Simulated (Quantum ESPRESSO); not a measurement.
**CaF2 (Fluorite): zone-centre phonons**

Aim: the zone-centre modes of CaF2 (Fluorite).

Program: Quantum ESPRESSO 7.5. Level of theory: DFT PBE, scalar-relativistic, plane waves, GBRV ultrasoft pseudopotentials. Results are calculated unless marked as measured.

The experiments to compare with:

“Microwave characterisation of CaF2 at cryogenic temperatures using a dielectric resonator technique” (2012, arxiv:1209.0110) reports for CaF2, fluorite, by TE011 dielectric resonator (Bridgman-grown crystal machined into a cylinder, 15 K): static dielectric constant (real relative permittivity at 29.25 GHz, 15 K) 6.483 ± 0.026 [Microwave value at 29.25 GHz; abstract gives 6.484 at 15 K; uncertainty dominated by …].

Report form: the programs' logs are mostly left out.

**1. The starting structure**

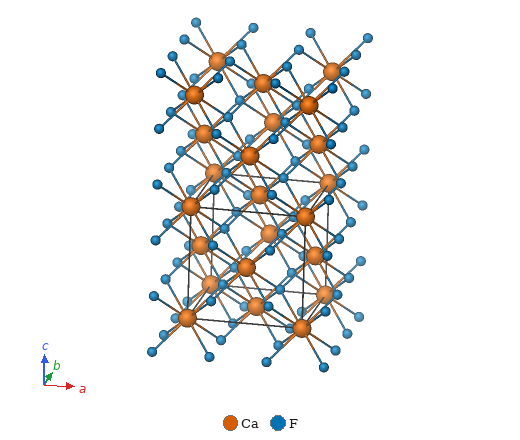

The cell as given, slightly off an axis (calcium orange, fluorine blue). 1×1×2 cells are drawn. This picture shows the conventional cell, with its axes. Some periodic images of atoms are drawn too.

**2. A probe with smearing**

Before anything dear is run, a loose run with smearing shows whether this is a metal and how far the cell is from rest.

probe.in reads:

```
&CONTROL
  calculation = 'scf'
  prefix      = 'x'
  outdir      = './tmp'
  pseudo_dir  = './pseudo'
  tprnfor     = .true.
  tstress     = .true.
  verbosity   = 'high'
/
&SYSTEM
  ibrav       = 0
  nat         = 3
  ntyp        = 2
  ecutwfc     = 55.0
  ecutrho     = 440.0
  occupations = 'smearing'
  smearing    = 'gaussian'
  degauss     = 0.01
/
&ELECTRONS
  conv_thr         = 1.0d-07
  mixing_beta      = 0.7
  electron_maxstep = 100
/
ATOMIC_SPECIES
 Ca     40.0780  Ca.upf
 F      18.9984  F.upf
CELL_PARAMETERS angstrom
    -2.731000000    0.000000000    2.731000000
     0.000000000    2.731000000    2.731000000
    -2.731000000    2.731000000    0.000000000
ATOMIC_POSITIONS crystal
 Ca     0.000000000   0.000000000   0.000000000
 F      0.750000000   0.750000000   0.750000000
 F      0.250000000   0.250000000   0.250000000
K_POINTS automatic
 6 6 6 0 0 0
```

Command:

```console
$ OMP_NUM_THREADS=1 mpirun -n 4 pw.x -nk 4 -in probe.in > probe.out
```

It took 3.5 s on 4 MPI ranks of Arm Neoverse V2, shared host.

This step gave:

```
volume per atom   : 13.58 Å³
pressure          : 2.015 GPa
gap on the k-mesh : 7.290 eV
```

A gap of 7.3 eV opens on this mesh, so the crystal is taken as an insulator; the start stands at 2.0 GPa.

**3. Relaxation**

The relaxation runs at a cutoff a fifth above that of the response, since stress converges more slowly with the basis than frequencies do. Forces and stress are brought to rest with tight thresholds.

relax.in reads:

```
&CONTROL
  calculation   = 'vc-relax'
  prefix        = 'x'
  outdir        = './tmp'
  pseudo_dir    = './pseudo'
  tprnfor       = .true.
  tstress       = .true.
  forc_conv_thr = 2.0d-05
  etot_conv_thr = 1.0d-07
  nstep         = 40
/
&SYSTEM
  ibrav       = 0
  nat         = 3
  ntyp        = 2
  ecutwfc     = 66
  ecutrho     = 528.0
  occupations = 'fixed'
  nbnd        = 14
/
&ELECTRONS
  conv_thr         = 1.0d-11
  mixing_beta      = 0.7
  electron_maxstep = 100
/
&IONS
/
&CELL
  press_conv_thr = 0.2
/
ATOMIC_SPECIES
 Ca     40.0780  Ca.upf
 F      18.9984  F.upf
CELL_PARAMETERS angstrom
    -2.731000000    0.000000000    2.731000000
     0.000000000    2.731000000    2.731000000
    -2.731000000    2.731000000    0.000000000
ATOMIC_POSITIONS crystal
 Ca     0.000000000   0.000000000   0.000000000
 F      0.750000000   0.750000000   0.750000000
 F      0.250000000   0.250000000   0.250000000
K_POINTS automatic
 8 8 8 0 0 0
```

Command:

```console
$ OMP_NUM_THREADS=1 mpirun -n 4 pw.x -nk 4 -in relax.in > relax.out
```

Run time: 41 s. Hardware: 4 MPI ranks; 2.7 min of CPU time.

Step by step:

| step | energy less that of the first step (eV) | largest force (eV/Å) | pressure (GPa) | volume (Å³) |
| --- | --- | --- | --- | --- |
| 1 | 0.0000 | 0.0000 | 2.14 | 40.74 |
| 2 | -0.0046 | 0.0000 | 1.21 | 41.18 |
| 3 | -0.0069 | 0.0000 | 0.25 | 41.68 |
| 4 | -0.0070 | 0.0000 | 0.01 | 41.81 |
| 5 | -0.0070 | 0.0000 | 0.00 | 41.81 |
| 6 | -0.0070 | 0.0000 | 0.00 | 41.81 |

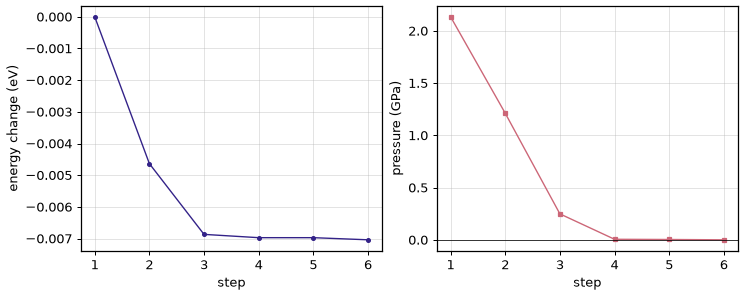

Energy and pressure along the relaxation.

| conventional cell, symmetrised | before | after | change |
| --- | --- | --- | --- |
| a (Å) | 5.462 | 5.509 | +0.9 % |
| b (Å) | 5.462 | 5.509 | +0.9 % |
| c (Å) | 5.462 | 5.509 | +0.9 % |
| volume (Å³/atom) | 13.58 | 13.94 | +2.6 % |

The relaxed structure:

```cif
data_structure
_symmetry_space_group_name_H-M 'P 1'
_symmetry_Int_Tables_number 1
_cell_length_a 3.8957
_cell_length_b 3.8957
_cell_length_c 3.8957
_cell_angle_alpha 60.000
_cell_angle_beta 60.000
_cell_angle_gamma 60.000
_cell_volume 41.81
loop_
_atom_site_label
_atom_site_type_symbol
_atom_site_fract_x
_atom_site_fract_y
_atom_site_fract_z
_atom_site_occupancy
Ca1 Ca 0.00000 0.00000 0.00000 1
F2 F 0.75000 0.75000 0.75000 1
F3 F 0.25000 0.25000 0.25000 1
```

The last row of the table of steps is pw.x's closing run on a basis chosen anew for the final cell, so its energy can jump.

This step gave:

| Property | Result |
| --- | --- |
| volume per atom | 13.94 Å³ |
| pressure | 0.001 GPa |
| gap on the k-mesh | 7.138 eV |

The volume changes by +2.6 % from the cell with which this run began.

**4. Self-consistent run for the response**

The response is built on this ground state, so it is converged far tighter than an energy would need. With a gap, occupations are fixed, which also allows the response to an electric field.

scf.in reads:

```
&CONTROL
  calculation = 'scf'
  prefix      = 'x'
  outdir      = './tmp'
  pseudo_dir  = './pseudo'
  tprnfor     = .true.
  tstress     = .true.
/
&SYSTEM
  ibrav       = 0
  nat         = 3
  ntyp        = 2
  ecutwfc     = 55.0
  ecutrho     = 440.0
  occupations = 'fixed'
  nbnd        = 14
/
&ELECTRONS
  conv_thr         = 1.0d-12
  mixing_beta      = 0.7
  electron_maxstep = 100
/
ATOMIC_SPECIES
 Ca     40.0780  Ca.upf
 F      18.9984  F.upf
CELL_PARAMETERS angstrom
    -2.754689231    0.000000000    2.754689231
     0.000000000    2.754689231    2.754689231
    -2.754689231    2.754689231    0.000000000
ATOMIC_POSITIONS crystal
 Ca     0.000000000   0.000000000   0.000000000
 F      0.750000000   0.750000000   0.750000000
 F      0.250000000   0.250000000   0.250000000
K_POINTS automatic
 8 8 8 0 0 0
```

Command:

```console
$ OMP_NUM_THREADS=1 mpirun -n 4 pw.x -nk 4 -in scf.in > scf.out
```

Elapsed: 6.8 s, on 4 MPI ranks.

This step gave:

```yaml
pressure: -0.007000 GPa
```

The cell stands at -0.0070 GPa, close enough for phonons.

**5. Linear response at Γ**

At q = 0 one unit cell holds all displacements; symmetry groups them into irreducible representations that are solved one by one. The response to a field gives ε∞ and the Born charges, which polar modes need.

ph.in reads:

```
phonons
&INPUTPH
  prefix = 'x'
  outdir = './tmp'
  fildyn = 'g.dyn'
  tr2_ph = 1.0d-18
  epsil  = .true.
/
0.000000000000 0.000000000000 0.000000000000
```

Command:

```console
$ OMP_NUM_THREADS=1 mpirun -n 4 ph.x -nk 4 -in ph.in > ph.out
```

Wall time 2.1 min (4 MPI ranks); 8.2 min of CPU time.

This step gave:

- miss of the charge sum rule: 0.003460 e
- largest acoustic frequency at the zone centre before the sum rule: 3.15 cm⁻¹
- highest optical zone-centre mode (no LO-TO term): 306.1 cm⁻¹
- lowest optical zone-centre mode: 229.0 cm⁻¹
- mean high-frequency dielectric constant: 2.256
- largest Born charge in size (third of the trace): 2.362 e

Born charge (rows field, columns displacement), before the sum rule (e), principal values of the symmetric part by kind of site:

| atom | atoms with these values | low | middle | high | mean |
| --- | --- | --- | --- | --- | --- |
| Ca1 | 1 | 2.36 | 2.36 | 2.36 | 2.36 |
| F2 | 2 | -1.18 | -1.18 | -1.18 | -1.18 |

In full for Ca1:

```
2.36 0.00 0.00
0.00 2.36 0.00
0.00 0.00 2.36
```

High-frequency dielectric tensor:

```
2.26 0.00 0.00
0.00 2.26 0.00
0.00 0.00 2.26
```

The acoustic modes at Γ come out as far as 3.1 cm⁻¹ from zero, where they should vanish, a small numerical error; the Born charges miss their sum rule by 0.0035 e, which is good.

**6. Zone-centre analysis**

A rigid shift of the crystal must cost nothing, but grids and finite bases break this; the acoustic sum rule is imposed before the matrix is diagonalised again. With Born charges the intensities follow, and the static dielectric tensor.

dynmat.in reads:

```
&INPUT
  fildyn = 'g.dyn'
  asr    = 'simple'
  fileig = 'dynmat.eig'
  lperm  = .true.
/
```

Command:

```console
$ dynmat.x -in dynmat.in > dynmat.out
```

Run time: 0.47 s. Hardware: 1 thread.

Numbers from this step:

| Item | Value |
| --- | --- |
| mean static dielectric constant | 8.668 |

Unit eigenvectors of the mass-weighted matrix after the sum rule; no LO-TO term. The modes at Γ (shares of kinetic energy by element, %):

| mode | frequency (cm⁻¹) | symmetry | Ca % | F % |
| --- | --- | --- | --- | --- |
| 1 | 0.0 | acoustic | 51 | 49 |
| 2 | 0.0 | acoustic | 51 | 49 |
| 3 | 0.0 | acoustic | 51 | 49 |
| 4 | 229.0 | T1u | 49 | 51 |
| 5 | 229.0 | T1u | 49 | 51 |
| 6 | 229.0 | T1u | 49 | 51 |
| 7 | 306.0 | T2g | 0 | 100 |
| 8 | 306.0 | T2g | 0 | 100 |
| 9 | 306.0 | T2g | 0 | 100 |

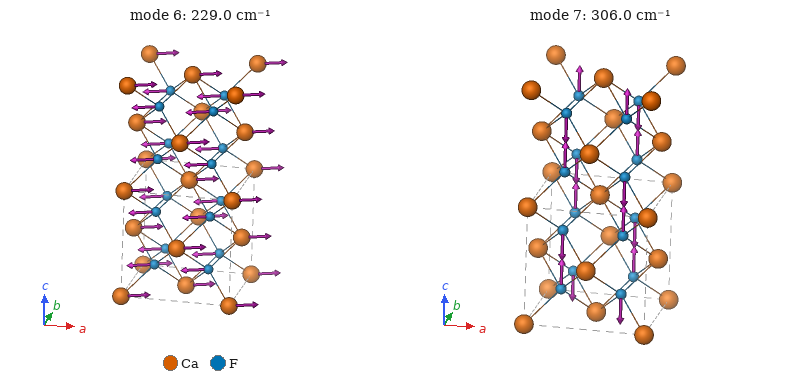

Displacement patterns of modes 6 and 7 at Γ; arrows are exaggerated. 1×1×2 conventional cells are drawn. Some periodic images of atoms are drawn too.

Degenerate modes summed, no LO-TO term. Lines of the infrared spectrum (strongest = 100):

| position (cm⁻¹) | lines merged | label | IR intensity, relative |
| --- | --- | --- | --- |
| 229 | 3 | T1u | 100 |
| 306 | 3 | T2g | 0.0 |

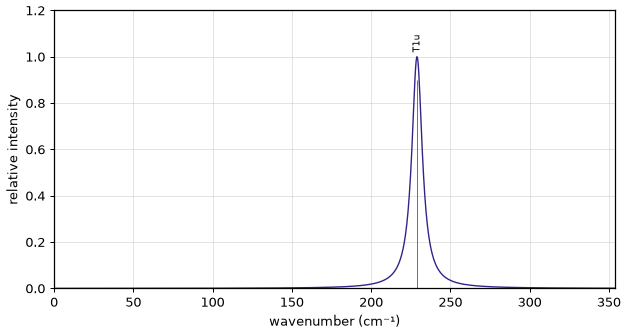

The infrared spectrum, broadened with Lorentzians of width 8 cm⁻¹; bars mark the lines.

Static dielectric tensor (ions relaxed, fixed cell):

```
8.67 0.00 0.00
0.00 8.67 0.00
0.00 0.00 8.67
```

The rule moves no optical mode by more than 0.1 cm⁻¹.

**7. Check by a frozen phonon**

The atoms are moved along one mode, by 0.015 Å at most in any Cartesian component, and the restoring forces give its frequency without the response code: a check of the response kernel of this functional.

frozen.in, as its differences from scf.in of step 4:

```diff
@@ -6,3 +6,2 @@
   tprnfor     = .true.
-  tstress     = .true.
 /
@@ -18,3 +17,3 @@
 &ELECTRONS
-  conv_thr         = 1.0d-12
+  conv_thr         = 1.0d-11
   mixing_beta      = 0.7
@@ -31,4 +30,4 @@
  Ca     0.000000000   0.000000000   0.000000000
- F      0.750000000   0.750000000   0.750000000
- F      0.250000000   0.250000000   0.250000000
+ F      0.749710337   0.750289663   0.755155597
+ F      0.250289663   0.249710337   0.244844403
 K_POINTS automatic
```

Command:

```console
$ OMP_NUM_THREADS=1 mpirun -n 4 pw.x -nk 4 -in frozen.in > frozen.out
```

Run time: 35 s. Hardware: 4 MPI ranks.

Read from the output:

```yaml
gap_on_the_k_mesh: 7.134 eV
frequency_from_the_forces: 306.2 cm⁻¹
frequency_from_linear_response: 306 cm⁻¹
```

The forces give 306.2 cm⁻¹ against 306.0 cm⁻¹ from linear response after the sum rule.

**8. A frozen mode**

Edit frozen.in of step 7 so:

```diff
@@ -29,5 +29,5 @@
 ATOMIC_POSITIONS crystal
- Ca     0.000000000   0.000000000   0.000000000
- F      0.749710337   0.750289663   0.755155597
- F      0.250289663   0.249710337   0.244844403
+ Ca     0.002581282   0.002581282  -0.002581282
+ F      0.747277370   0.747277370   0.752722630
+ F      0.247277370   0.247277370   0.252722630
 K_POINTS automatic
```

Run time: 9.3 s. Hardware: 4 MPI ranks; 37 s of CPU time.

This step gave:

```
gap on the k-mesh              : 7.136 eV
frequency from the forces      : 229.1 cm⁻¹
frequency from linear response : 229 cm⁻¹
```

The forces give 229.1 cm⁻¹ against 229.0 cm⁻¹ from linear response after the sum rule.

**9. The LO-TO splitting (1 0 0)**

A longitudinal polar mode sets up a macroscopic field that stiffens it; the term hangs on the direction from which q goes to zero.

dynmat.in reads:

```
&INPUT
  fildyn = 'g.dyn'
  asr    = 'simple'
  fileig = 'dynmat.eig'
  q(1)   = 1.0
  q(2)   = 0.0
  q(3)   = 0.0
/
```

Command:

```console
$ dynmat.x -in dynmat.in > dynmat.out
```

The job ended after 0.47 s (1 thread).

This step gave:

* highest mode moved by the LO-TO term: 448.9 cm⁻¹

Zone-centre frequencies as printed; negative means imaginary. Modes:

| mode | frequency (cm⁻¹) |
| --- | --- |
| 1 | 0 |
| 2 | 0 |
| 3 | 0 |
| 4 | 229 |
| 5 | 229 |
| 6 | 306.1 |
| 7 | 306.1 |
| 8 | 306.1 |
| 9 | 448.9 |

The field moves one mode, from 229 to 449 cm⁻¹; the others stay.

**10. Ground state, volume × 0.94**

Bonds stiffen under compression, so frequencies follow the volume; the atoms are not relaxed anew.

Edit scf.in of step 4 so:

```diff
@@ -26,5 +26,5 @@
 CELL_PARAMETERS angstrom
-    -2.754689231    0.000000000    2.754689231
-     0.000000000    2.754689231    2.754689231
-    -2.754689231    2.754689231    0.000000000
+    -2.698455305    0.000000000    2.698455305
+     0.000000000    2.698455305    2.698455305
+    -2.698455305    2.698455305    0.000000000
 ATOMIC_POSITIONS crystal
```

Command:

```console
$ OMP_NUM_THREADS=1 mpirun -n 4 pw.x -nk 4 -in scf.in > scf.out
```

The job ended after 6.5 s (4 MPI ranks).

This step gave:

* volume per atom: 13.10 Å³
* pressure: 5.517 GPa
* gap on the k-mesh: 7.508 eV

**11. Zone-centre response, volume × 0.94**

It starts from a fresh copy of the ground state of step 10.

Edit ph.in of step 5 so:

```diff
@@ -4,3 +4,3 @@
   outdir = './tmp'
-  fildyn = 'g.dyn'
+  fildyn = 's.dyn'
   tr2_ph = 1.0d-18
```

Command:

```console
$ OMP_NUM_THREADS=1 mpirun -n 4 ph.x -nk 4 -in ph.in > ph.out
```

Elapsed: 2 min, on 4 MPI ranks; 8.1 min of CPU time.

Numbers from this step:

```
miss of the charge sum rule                                       : 0.003520 e
largest acoustic frequency at the zone centre before the sum rule : 5.75 cm⁻¹
highest optical zone-centre mode (no LO-TO term)                  : 336.7 cm⁻¹
lowest optical zone-centre mode                                   : 270.0 cm⁻¹
mean high-frequency dielectric constant                           : 2.295
largest Born charge in size (third of the trace)                  : 2.374 e
```

Born charge (rows field, columns displacement), before the sum rule (e), principal values of the symmetric part by kind of site:

| atom | atoms with these values | low | middle | high | mean |
| --- | --- | --- | --- | --- | --- |
| Ca1 | 1 | 2.37 | 2.37 | 2.37 | 2.37 |
| F2 | 2 | -1.19 | -1.19 | -1.19 | -1.19 |

In full for F2:

```
-1.19  0.00  0.00
 0.00 -1.19  0.00
 0.00  0.00 -1.19
```

High-frequency dielectric tensor:

```
2.29 0.00 0.00
0.00 2.29 0.00
0.00 0.00 2.29
```

The highest optical mode without the LO-TO term lies at 336.7 cm⁻¹, and the lowest at 270.0 cm⁻¹.

**12. Self-consistent run for the response, volume × 0.97**

Edit scf.in of step 10 so:

```diff
@@ -26,5 +26,5 @@
 CELL_PARAMETERS angstrom
-    -2.698455305    0.000000000    2.698455305
-     0.000000000    2.698455305    2.698455305
-    -2.698455305    2.698455305    0.000000000
+    -2.726862185    0.000000000    2.726862185
+     0.000000000    2.726862185    2.726862185
+    -2.726862185    2.726862185    0.000000000
 ATOMIC_POSITIONS crystal
```

Command:

```console
$ OMP_NUM_THREADS=1 mpirun -n 4 pw.x -nk 4 -in scf.in > scf.out
```

Wall time 6.5 s (4 MPI ranks); 26 s of CPU time.

Read from the output:

* volume per atom: 13.52 Å³
* pressure: 2.528 GPa
* gap on the k-mesh: 7.317 eV

**13. Zone-centre response, volume × 0.97**

It starts from a fresh copy of the ground state of step 12.

ph.in is that of step 11.

Command:

```console
$ OMP_NUM_THREADS=1 mpirun -n 4 ph.x -nk 4 -in ph.in > ph.out
```

The job ended after 2.1 min (4 MPI ranks; 8.4 min of CPU time).

This step gave:

| Property | Result |
| --- | --- |
| miss of the charge sum rule | 0.003480 e |
| largest acoustic frequency at the zone centre before the sum rule | 4.56 cm⁻¹ |
| highest optical zone-centre mode (no LO-TO term) | 320.8 cm⁻¹ |
| lowest optical zone-centre mode | 249.1 cm⁻¹ |
| mean high-frequency dielectric constant | 2.275 |
| largest Born charge in size (third of the trace) | 2.367 e |

Born charge (rows field, columns displacement), before the sum rule (e), principal values of the symmetric part by kind of site:

| atom | atoms with these values | low | middle | high | mean |
| --- | --- | --- | --- | --- | --- |
| Ca1 | 1 | 2.37 | 2.37 | 2.37 | 2.37 |
| F2 | 2 | -1.18 | -1.18 | -1.18 | -1.18 |

In full for F2:

```
-1.18  0.00  0.00
 0.00 -1.18  0.00
 0.00  0.00 -1.18
```

The highest optical mode without the LO-TO term lies at 320.8 cm⁻¹, -15.9 from the run before, and the lowest at 249.1 cm⁻¹.

(Continued in part 2 of 2.)

[Host names and launcher messages were left out of these logs when they were recorded.]

[Logs are printed without paths, hosts, clocks, repeated set-up lines and the standing remarks that a program may print on its own settings, such as how far it seeks lower states.]

[Hosts, paths, dates, database ids (printed as entryN), source tags and the programs' standing remarks are cut or masked in the printed files.]
